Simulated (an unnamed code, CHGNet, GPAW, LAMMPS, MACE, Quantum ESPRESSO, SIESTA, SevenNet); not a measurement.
**GPAW on glassy 55SiO2-9Al2O3-9FeO-9MgO-14CaO-5Na2O (mol %) (63 atoms): settings against a plane-wave reference**

How do the settings of GPAW change the result for glassy 55SiO2-9Al2O3-9FeO-9MgO-14CaO-5Na2O (mol %) (63 atoms)? A plane-wave run serves as the yardstick.

Method: the method is named at each step, in GPAW 26.7.0.

## (1) Starting point

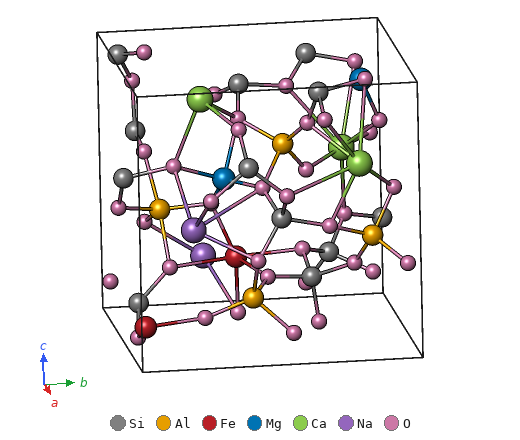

The cell as given, slightly off an axis (silicon grey, aluminium orange, iron red, magnesium blue, calcium green, sodium purple, oxygen pink). Bonds to atoms that aren't drawn are left out.

The cell holds 63 atoms: 12 Si, 4 Al, 2 Fe, 2 Mg, 3 Ca, 2 Na and 38 O. Cell: a = 9.297 Å, b = 9.297 Å, c = 9.297 Å, α = 90.0°, β = 90.0°, γ = 90.0°. 63 atoms (12 Si, 4 Al, 2 Fe, 2 Mg, 3 Ca, 2 Na, 38 O) placed at random at 2.67 g/cm³, melted at 3000 K for 20 ps at fixed volume with the Buckingham and Coulomb pair potential of Guillot and Sator (Geochim. Cosmochim. Acta 71, 1249 (2007)) with the boron terms of Wang et al. (J. Non-Cryst. Solids 498, 294 (2018)). Quenched from 3000 K to 300 K at 1000 K/ps and fixed volume, held 10 ps at zero pressure.

The yardstick, on the same geometry:

* method: Kohn-Sham DFT, PBE, PAW, plane waves (unnamed code); cutoff 420 eV, Γ point, fermi-dirac smearing of 0.05 eV, spin polarised, started with 2 parallel moments, ending at -8.0 μB in the cell; PAW set soft_2
* r.m.s. force component: 0.996 eV/Å
* longest force: 3.843 eV/Å
* pressure: 3.122 GPa
* gap (highest filled to lowest empty level): 0.4164 eV
* SCF cycles: 25
* time: 27 s on 4 threads of Arm Neoverse V1, shared host
* CPU time: 1.8 min

## (2) PBE, LCAO dzp, h 0.18 Å

Method: Kohn-Sham DFT, PBE, PAW, atomic orbitals (dzp).

Input file run.py:

```python
import numpy as np
from ase.io import read
from gpaw import GPAW, FermiDirac

atoms = read("structure.xyz")
atoms.calc = GPAW(
    mode="lcao",
    basis="dzp",
    h=0.18,
    xc="PBE",
    kpts={"size": (1, 1, 1), "gamma": True},
    occupations=FermiDirac(0.05),
    maxiter=200,
    symmetry={"point_group": False},
    txt="gpaw.txt",
)
energy = atoms.get_potential_energy(force_consistent=True)
forces = atoms.get_forces()
print(f"energy {energy:.6f} eV")
print("forces (eV/A)")
for i, (a, f) in enumerate(zip(atoms, forces)):
    print(f"{i:4d} {a.symbol:2s} {f[0]:10.5f} {f[1]:10.5f} {f[2]:10.5f}")
print(f"Fermi level {atoms.calc.get_fermi_level():.4f} eV")
for k in range(len(atoms.calc.get_ibz_k_points())):
    for s in range(atoms.calc.get_number_of_spins()):
        e = atoms.calc.get_eigenvalues(kpt=k, spin=s)
        n = np.searchsorted(e, atoms.calc.get_fermi_level())
        print(f"k {k} spin {s} levels about the Fermi level:", np.round(e[max(n - 6, 0):n], 4).tolist(), "|", np.round(e[n:n + 6], 4).tolist())
```

Input file structure.xyz:

```xyz
63
Lattice="9.29724 0.00000 0.00000 0.00000 9.29724 0.00000 0.00000 0.00000 9.29724" Properties=species:S:1:pos:R:3:initial_magmoms:R:1 pbc="T T T"
Si 9.18995 3.66293 6.67086 0.0
Si 1.29157 6.72441 8.54063 0.0
Si 5.03278 6.25249 1.89719 0.0
Si 3.76966 0.67015 1.01191 0.0
Si 1.24193 0.50493 8.81527 0.0
Si 4.92661 0.09818 5.52572 0.0
Si 0.60683 1.11037 6.05669 0.0
Si 7.79341 4.91573 4.58614 0.0
Si 0.44329 9.25512 2.66412 0.0
Si 2.35862 7.20564 2.05144 0.0
Si 2.76983 4.26836 7.97954 0.0
Si 7.51542 6.26002 8.71402 0.0
Al 5.26912 5.34805 6.48659 0.0
Al 2.86913 1.55757 3.91144 0.0
Al 7.07371 4.02115 1.77828 0.0
Al 6.97702 8.03049 3.65884 0.0
Fe 7.18044 0.42368 1.00615 -4.0
Fe 3.37806 3.98582 2.30637 -4.0
Mg 5.25991 7.98986 8.51534 0.0
Mg 4.65913 3.46090 5.25564 0.0
Ca 5.84462 2.56492 8.27343 0.0
Ca 2.54131 7.66576 5.60503 0.0
Ca 7.86147 7.52230 6.31469 0.0
Na 0.71961 3.26129 1.75978 0.0
Na 7.19327 2.07923 4.19092 0.0
O 3.49167 6.17513 2.48348 0.0
O 8.06433 4.07712 3.25059 0.0
O 1.52949 6.54117 0.86250 0.0
O 6.41826 4.49029 5.31440 0.0
O 5.54673 4.72783 2.09495 0.0
O 1.26303 7.89494 3.06140 0.0
O 1.39087 3.65949 7.33794 0.0
O 7.10848 2.41087 1.19600 0.0
O 2.18392 1.17452 5.72691 0.0
O 7.67245 6.52387 4.21481 0.0
O 6.48882 6.01308 7.44402 0.0
O 9.03552 2.42100 5.57621 0.0
O 0.13007 8.95306 5.47152 0.0
O 4.80463 6.49645 0.31490 0.0
O 0.28440 1.09243 7.67738 0.0
O 4.17586 4.03407 7.15627 0.0
O 8.17469 9.01842 2.93858 0.0
O 1.51750 8.31871 8.23066 0.0
O 7.51924 5.28251 0.63054 0.0
O 5.84964 7.56479 2.48813 0.0
O 9.11446 6.23073 8.14717 0.0
O 2.41710 5.89873 7.74441 0.0
O 3.09421 8.55420 1.48951 0.0
O 2.63577 1.18800 9.18056 0.0
O 3.89452 0.05616 4.28835 0.0
O 4.49624 8.67442 6.92142 0.0
O 8.01162 3.52635 7.69942 0.0
O 5.28055 1.71869 5.92104 0.0
O 6.40933 8.84781 5.10762 0.0
O 9.05402 4.93832 5.62130 0.0
O 3.22131 3.22149 4.11143 0.0
O 7.30428 7.84371 9.01749 0.0
O 1.26154 1.27177 3.13317 0.0
O 2.87201 4.08149 0.30421 0.0
O 4.39360 6.22980 5.36246 0.0
O 5.12417 0.44469 0.17497 0.0
O 3.88188 1.71906 2.18504 0.0
O 0.41642 0.21570 0.97909 0.0
```

Run with:

```bash
$ OMP_NUM_THREADS=1 python run.py > output.txt
```

Numbers of over 12 decimals in the logs are rounded to 6 here.

Log:

```text
energy -427.215299 eV
forces (eV/A)
   0 Si   -0.46884   -0.06041    0.95073
   1 Si    0.48517    1.05401    2.35172
   2 Si    1.91662    2.76331   -2.35697
   3 Si   -1.51976   -0.77562   -0.11922
   4 Si   -0.84787   -1.07032    1.76119
   5 Si    0.34080    2.31758    2.15983
   6 Si    1.04589   -1.87140   -1.41222
   7 Si    0.06947    2.79156   -0.51133
   8 Si    1.53627    1.05813   -0.84665
   9 Si   -0.15898    2.89430   -1.80646
  10 Si   -1.74813    0.79806    1.86604
  11 Si    0.27863   -0.21748    1.37282
  12 Al   -0.12744    2.42090   -0.16909
  13 Al   -0.37452   -2.69200    0.76550
  14 Al    0.78930    0.87373   -0.88118
  15 Al   -0.98775   -1.38313    0.32264
  16 Fe   -0.03316   -0.20673   -0.09305
  17 Fe    1.05637   -0.86659   -0.95571
  18 Mg   -0.07677   -0.29589    0.45015
  19 Mg   -0.50470   -1.47660   -0.75078
  20 Ca    0.98839   -0.36276   -0.46613
  21 Ca    0.84516    0.50438    0.15881
  22 Ca    1.19410    1.16285   -0.23915
  23 Na   -0.25399   -0.23325   -0.19341
[...]
55 O    -0.42027    2.37810   -1.12857
  56 O    -0.52341    2.26355   -0.38227
  57 O    -0.56221    0.82746    0.01035
  58 O     0.25185   -0.92298    0.71304
  59 O    -1.53641    0.33023   -0.40880
  60 O     2.46748    0.50361   -0.66913
  61 O    -0.09613    1.70556    1.56609
  62 O    -1.20878    0.32451   -0.76083
Fermi level 4.7967 eV
k 0 spin 0 levels about the Fermi level: [3.3295, 3.4209, 3.5034, 3.6507, 4.3915, 4.6036] | [4.9891, 5.4057, 5.5058, 5.5486, 5.6, 5.66]
k 0 spin 1 levels about the Fermi level: [3.2224, 3.2501, 3.3625, 3.4898, 3.5569, 3.6553] | [6.4171, 7.7568, 8.165, 8.2366, 8.3388, 8.3889]
```

gpaw.txt:

```text
Input parameters:
  mode=LCAO(),
  basis={'default': 'dzp'},
  h=0.18,
  kpts=MonkhorstPack(size=(1, 1, 1), gamma=True),
  maxiter=200,
  occupations=Occupations(name='fermi-dirac', width=0.05, fixmagmom=False),
  symmetry=Symmetry(point_group=False),
  xc=XC(name='PBE')
Unit cell  # Å
| periodic |        x |        y |        z |  lengths |    angles |
|----------|----------|----------|----------|----------|-----------|
|      yes | 9.297240 | 0.000000 | 0.000000 | 9.297240 | 90.000000 |
|      yes | 0.000000 | 9.297240 | 0.000000 | 9.297240 | 90.000000 |
|      yes | 0.000000 | 0.000000 | 9.297240 | 9.297240 | 90.000000 |
Number of symmetries: 1
Symmetry operations  # r_c * U_cc + t_c -> r_c
|   | kind |            matrix            |
|---|------|------------------------------|
| 0 |  E   |  1, 0, 0,  0, 1, 0,  0, 0, 1 |
BZ-sampling:
  Number of BZ points: 1
  Number of IBZ points: 1
  Monkhorst-Pack size: [1, 1, 1]
  Monkhorst-Pack shift: [0, 0, 0]
[... lines left out ...]
  Fermi-Dirac:
[... lines left out ...]
convergence criteria:
- Maximum [total energy] change in last 3 cyles: 0.0005 eV / valence electron
[... lines left out ...]
|iter:  15| -425.434728c|      c| -1.78 |  -4.3952|
|iter:  16| -425.448599c|      c| -1.85 |  -4.3506|
[...]
|iter:  23| -427.205767 |      c| -1.86 |  -7.9783|
|iter:  24| -427.241012 |      c| -2.43 |  -8.0366|
|iter:  25| -427.242369c|      c| -2.65 |  -8.0545|
[...]
|iter:  34| -427.211178c|      c| -3.71 |  -8.0034|
|iter:  35| -427.209863c|      c| -3.96 |  -8.0007|
|iter:  36| -427.210186c|      c| -4.42c|  -7.9997|
Converged in 36 steps
Energy contributions relative to reference atoms: (reference = -343110.239174)
Energy contributions:
  Kinetic:         565.144024
  Coulomb:        -484.977741
  Zero:              5.602389
  External:          0.000000
  Xc:             -512.973744
  Entropy:          -0.010227
  Spinorbit:         0.000000
  ----------------------------
  Free energy:    -427.215299
  Extrapolated:   -427.210186
dipole moment: (-2.291799, -39.274848, 18.600017)  # |e|*Ang
Total magnetic moment: (0.000000, 0.000000, -7.999713)
Local magnetic moments
|        x |        y |         z |
|----------|----------|-----------|
| 0.000000 | 0.000000 | -0.000201 |  # Si   0
| 0.000000 | 0.000000 | -0.000023 |  # Si   1
| 0.000000 | 0.000000 |  0.000859 |  # Si   2
[...]
| 0.000000 | 0.000000 | -0.030112 |  # O   61
| 0.000000 | 0.000000 | -0.017370 |  # O   62
Fermi level: 4.797
Eigenvalues  # (at kpt = [0.000, 0.000, 0.000])
| band index |      eig [eV] | occ [0-1] |      eig [eV] | occ [0-1] |
|------------|---------------|-----------|---------------|-----------|
|          0 |       -70.787 |     1.000 |       -70.789 |     1.000 |
|        ... |               |           |               |           |
|        176 |         3.503 |     1.000 |         2.727 |     1.000 |
|        177 |         3.651 |     1.000 |         2.763 |     1.000 |
[...]
|        191 |         8.346 |     0.000 |         8.237 |     0.000 |
|        ... |               |           |               |           |
|        229 |        11.862 |     0.000 |        11.810 |     0.000 |
Gap: 0.386 eV
Transition (v -> c):
  (s=0, k=0, n=179, [0.00, 0.00, 0.00]) -> (s=0, k=0, n=180, [0.00, 0.00, 0.00])
No difference between direct/indirect transitions
```

Banners, paths, timers and routine set-up lines are dropped from the logs unmarked, and long logs keep their key lines alone; longer cuts are marked.

Against the reference:

* r.m.s. force component: 1.183 eV/Å
* r.m.s. difference of force components: 350.1 meV/Å
* longest difference of force vectors: 1059 meV/Å
* force difference over r.m.s. force: 35.15 %
* slope of forces against the reference's: 1.144
* correlation of force components: 0.9628
* gap (highest filled to lowest empty level): 0.3855 eV
* gap difference: -0.0309 eV

This run lies far from the reference in forces at the same functional. Basis and potentials both differ; the latter hold 368 valence electrons against the reference's 388.

Length of the force difference by element (eV/Å):

| element | atoms | mean | most |
| --- | --- | --- | --- |
| Al | 4 | 0.24 | 0.34 |
| Ca | 3 | 0.10 | 0.14 |
| Fe | 2 | 0.25 | 0.27 |
| Mg | 2 | 0.11 | 0.12 |
| Na | 2 | 0.067 | 0.067 |
| O | 38 | 0.73 | 1.1 |
| Si | 12 | 0.21 | 0.47 |

Levels nearest the highest filled one (eV from it): -1.38, -1.35, -1.27, -1.24, -1.18, -1.11, -1.10, -1.05, -0.95, -0.95, -0.21, 0.00, 0.39, 0.80, 0.90, 0.94, 1.00, 1.06, 1.81, 3.15, 3.56, 3.63, 3.74, 3.79.

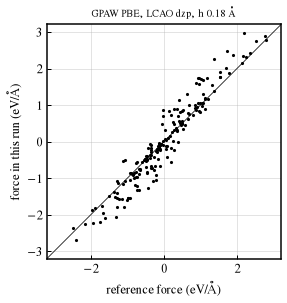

Force components against those of the reference; the line marks equality.

Local excerpt of 10 atoms (numbers count through the whole input) about Si3, which bears the longest force; x, y, z are measured from there.

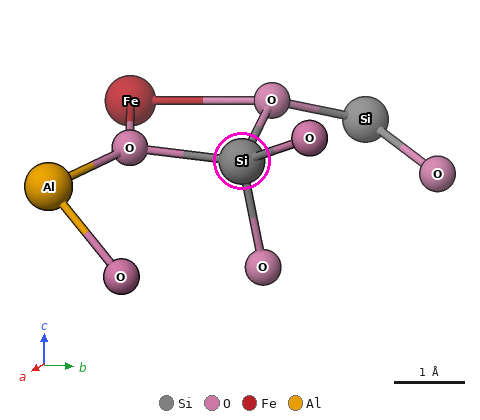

The atoms of the table, within 3.0 Å (arrows a, b, c point along x, y, z); some may hide others; the central atom is ringed.

| atom | x | y | z | distance (Å) | Fx | Fy | Fz (eV/Å) |
| --- | --- | --- | --- | --- | --- | --- | --- |
| Si3 | 0.00 | 0.00 | 0.00 | 0.00 | 1.92 | 2.76 | -2.36 |
| O39 | -0.23 | 0.24 | -1.58 | 1.62 | -0.11 | -0.21 | -0.56 |
| O30 | 0.51 | -1.52 | 0.20 | 1.62 | -2.22 | -1.31 | 2.01 |
| O26 | -1.54 | -0.08 | 0.59 | 1.65 | -1.05 | -1.79 | 2.97 |
| O45 | 0.82 | 1.31 | 0.59 | 1.65 | -1.09 | -0.53 | -0.89 |
| Fe18 | -1.65 | -2.27 | 0.41 | 2.84 | 1.06 | -0.87 | -0.96 |
| Si10 | -2.67 | 0.95 | 0.15 | 2.84 | -0.16 | 2.89 | -1.81 |
| O44 | 2.49 | -0.97 | -1.27 | 2.95 | 0.57 | -1.57 | 1.75 |
| Al15 | 2.04 | -2.23 | -0.12 | 3.03 | 0.79 | 0.87 | -0.88 |
| O48 | -1.94 | 2.30 | -0.41 | 3.04 | 0.57 | -0.21 | -0.09 |

Atoms are counted from 1 here, from 0 in the log.

Forces lie 35 % from the reference's.

The difference per atom is largest on O (0.73 eV/Å on average, against 0.25 on Fe).

## (3) PBE, plane waves 600 eV

Method: Kohn-Sham DFT, PBE, PAW, plane waves.

Edit run.py of step 2 so:

```diff
@@ -2,3 +2,4 @@
 from ase.io import read
-from gpaw import GPAW, FermiDirac
+from gpaw import GPAW, FermiDirac, PW
+from ase.parallel import parprint as print
 
@@ -6,5 +7,3 @@
 atoms.calc = GPAW(
-    mode="lcao",
-    basis="dzp",
-    h=0.18,
+    mode=PW(600),
     xc="PBE",
@@ -14,2 +13,3 @@
     symmetry={"point_group": False},
+    nbands=233,
     txt="gpaw.txt",
@@ -22,2 +22,6 @@
     print(f"{i:4d} {a.symbol:2s} {f[0]:10.5f} {f[1]:10.5f} {f[2]:10.5f}")
+stress = -atoms.get_stress(voigt=False) * 160.21766
+print("stress (GPa, compression positive)")
+for row in stress:
+    print(" ".join(f"{x:10.4f}" for x in row))
 print(f"Fermi level {atoms.calc.get_fermi_level():.4f} eV")
```

structure.xyz is that of step 2.

Run with:

```bash
$ OMP_NUM_THREADS=1 mpirun -np 2 gpaw python run.py > output.txt
```

Log:

```text
energy -457.107161 eV
forces (eV/A)
   0 Si   -0.44976   -0.10470    0.86720
   1 Si    0.50992    0.97237    2.20511
   2 Si    1.64608    2.60451   -2.40069
   3 Si   -1.38591   -0.68550   -0.21494
   4 Si   -0.89895   -1.20690    1.68562
   5 Si    0.50285    2.31386    2.18974
   6 Si    0.96421   -1.97023   -1.33640
   7 Si    0.04536    2.82320   -0.54400
   8 Si    1.35885    1.07113   -0.94931
   9 Si   -0.16250    2.81327   -1.75063
  10 Si   -1.65427    0.93979    1.80593
  11 Si    0.38250   -0.09413    1.25159
[...]
58 O     0.24188   -0.86934    0.26369
  59 O    -1.40805    0.17273   -0.10565
  60 O     2.07994    0.43956   -0.34081
  61 O    -0.27981    1.32516    1.27209
  62 O    -0.86796    0.33830   -0.71290
stress (GPa, compression positive)
    0.8957    -0.5581     0.1676
   -0.5581     1.8394     1.8082
    0.1676     1.8082     0.7771
Fermi level 4.7302 eV
k 0 spin 0 levels about the Fermi level: [3.1689, 3.2792, 3.4133, 3.5678, 4.287, 4.5211] | [4.9388, 5.3719, 5.4697, 5.4794, 5.5364, 5.6259]
k 0 spin 1 levels about the Fermi level: [3.0728, 3.1261, 3.2134, 3.3987, 3.4583, 3.5723] | [6.3946, 7.6921, 8.1122, 8.155, 8.2935, 8.3309]
```

gpaw.txt:

```text
Input parameters:
  mode=PW(ecut=600.0),
  kpts=MonkhorstPack(size=(1, 1, 1), gamma=True),
  maxiter=200,
  nbands=233,
  occupations=Occupations(name='fermi-dirac', width=0.05, fixmagmom=False),
  symmetry=Symmetry(point_group=False),
  xc=XC(name='PBE')
Diagonalizing LCAO Hamiltonian
Converting LCAO to pw mode
       .----------------------.
      /|                O     |
[... lines left out ...]
  Converge bands: occupied
[... lines left out ...]
  Fermi-Dirac:
[... lines left out ...]
convergence criteria:
- Maximum [total energy] change in last 3 cyles: 0.0005 eV / valence electron
[... lines left out ...]
Converged in 39 steps
[... lines left out ...]
  Free energy:    -457.107161
[... lines left out ...]
Fermi level: 4.730
[... lines left out ...]
|          0 |       -70.619 |     1.000 |       -70.620 |     1.000 |
|        ... |               |           |               |           |
|        176 |         3.413 |     1.000 |         2.611 |     1.000 |
|        177 |         3.568 |     1.000 |         2.652 |     1.000 |
[...]
|        191 |         8.278 |     0.000 |         8.155 |     0.000 |
|        ... |               |           |               |           |
|        232 |        12.107 |     0.000 |        12.272 |     0.000 |
Gap: 0.418 eV
Transition (v -> c):
  (s=0, k=0, n=179, [0.00, 0.00, 0.00]) -> (s=0, k=0, n=180, [0.00, 0.00, 0.00])
No difference between direct/indirect transitions
Stress tensor  # eV/Ang^3
|         x |         y |         z |
|-----------|-----------|-----------|
| -0.005590 |  0.003484 | -0.001046 |
|  0.003484 | -0.011480 | -0.011286 |
| -0.001046 | -0.011286 | -0.004850 |
```

Against the reference:

| Quantity | Value |
| --- | --- |
| r.m.s. force component | 1.057 eV/Å |
| r.m.s. difference of force components | 143.2 meV/Å |
| longest difference of force vectors | 456.5 meV/Å |
| force difference over r.m.s. force | 14.38 % |
| slope of forces against the reference's | 1.053 |
| correlation of force components | 0.992 |
| gap (highest filled to lowest empty level) | 0.4177 eV |
| gap difference | 0.0013 eV |
| pressure | 1.171 GPa |
| pressure difference | -1.951 GPa |

Against the first run (35 %), the force difference from the reference is 14 %.

The difference per atom is largest on O (0.29 eV/Å on average, against 0.11 on Al).

## (4) PBE, grid h 0.2 Å

Method: Kohn-Sham DFT, PBE, PAW, finite differences on a real-space grid.

Edit run.py of step 3 so:

```diff
@@ -2,3 +2,3 @@
 from ase.io import read
-from gpaw import GPAW, FermiDirac, PW
+from gpaw import GPAW, FermiDirac
 from ase.parallel import parprint as print
@@ -7,3 +7,4 @@
 atoms.calc = GPAW(
-    mode=PW(600),
+    mode="fd",
+    h=0.2,
     xc="PBE",
@@ -22,6 +23,2 @@
     print(f"{i:4d} {a.symbol:2s} {f[0]:10.5f} {f[1]:10.5f} {f[2]:10.5f}")
-stress = -atoms.get_stress(voigt=False) * 160.21766
-print("stress (GPa, compression positive)")
-for row in stress:
-    print(" ".join(f"{x:10.4f}" for x in row))
 print(f"Fermi level {atoms.calc.get_fermi_level():.4f} eV")
```

structure.xyz is that of step 3.

Run with:

```bash
$ OMP_NUM_THREADS=1 mpirun -np 4 gpaw python run.py > output.txt
```

Log:

```text
energy -465.842234 eV
forces (eV/A)
   0 Si   -0.45532   -0.10952    0.86651
   1 Si    0.50787    0.96804    2.20111
   2 Si    1.64230    2.59885   -2.40192
   3 Si   -1.37988   -0.68145   -0.21484
   4 Si   -0.90387   -1.20016    1.67936
   5 Si    0.49961    2.30889    2.19094
[...]
60 O     2.05291    0.41966   -0.32699
  61 O    -0.29288    1.29206    1.24261
  62 O    -0.82743    0.34554   -0.71256
Fermi level 4.7239 eV
k 0 spin 0 levels about the Fermi level: [3.1626, 3.2716, 3.4086, 3.5625, 4.2834, 4.5156] | [4.9317, 5.3632, 5.4579, 5.4703, 5.5307, 5.619]
k 0 spin 1 levels about the Fermi level: [3.0679, 3.118, 3.206, 3.3927, 3.4496, 3.5668] | [6.4033, 7.6918, 8.1063, 8.1498, 8.2859, 8.3291]
```

gpaw.txt:

```text
Input parameters:
  mode=FD(),
  h=0.2,
  kpts=MonkhorstPack(size=(1, 1, 1), gamma=True),
  maxiter=200,
  nbands=233,
  occupations=Occupations(name='fermi-dirac', width=0.05, fixmagmom=False),
[... lines left out ...]
  Converge bands: occupied
[... lines left out ...]
  Fermi-Dirac:
[... lines left out ...]
convergence criteria:
- Maximum [total energy] change in last 3 cyles: 0.0005 eV / valence electron
[... lines left out ...]
Converged in 36 steps
[... lines left out ...]
  Free energy:    -465.842234
[... lines left out ...]
Fermi level: 4.724
[... lines left out ...]
|        232 |        12.337 |     0.000 |        12.237 |     0.000 |
Gap: 0.416 eV
Transition (v -> c):
  (s=0, k=0, n=179, [0.00, 0.00, 0.00]) -> (s=0, k=0, n=180, [0.00, 0.00, 0.00])
No difference between direct/indirect transitions
  Forces:   3.655  # ╸
```

Against the reference:

| Item | Value |
| --- | --- |
| r.m.s. force component | 1.052 eV/Å |
| r.m.s. difference of force components | 133.9 meV/Å |
| longest difference of force vectors | 408.6 meV/Å |
| force difference over r.m.s. force | 13.44 % |
| slope of forces against the reference's | 1.048 |
| correlation of force components | 0.9929 |
| gap (highest filled to lowest empty level) | 0.4161 eV |
| gap difference | -0.0003 eV |

Against the first run (35 %), the force difference from the reference is 13 %.

(Continued in part 2 of 2.)

[Also dropped from logs without a mark: logging warnings of Python, and SIESTA's first energy breakdown and zero terms.]

[Logs are printed without paths, hosts, clocks, repeated set-up lines and the standing remarks that a program may print on its own settings, such as how far it seeks lower states.]

[Hosts, paths, dates, database ids (printed as entryN), source tags and the programs' standing remarks are cut or masked in the printed files.]

[This study's Quantum ESPRESSO runs used version 7.5.]
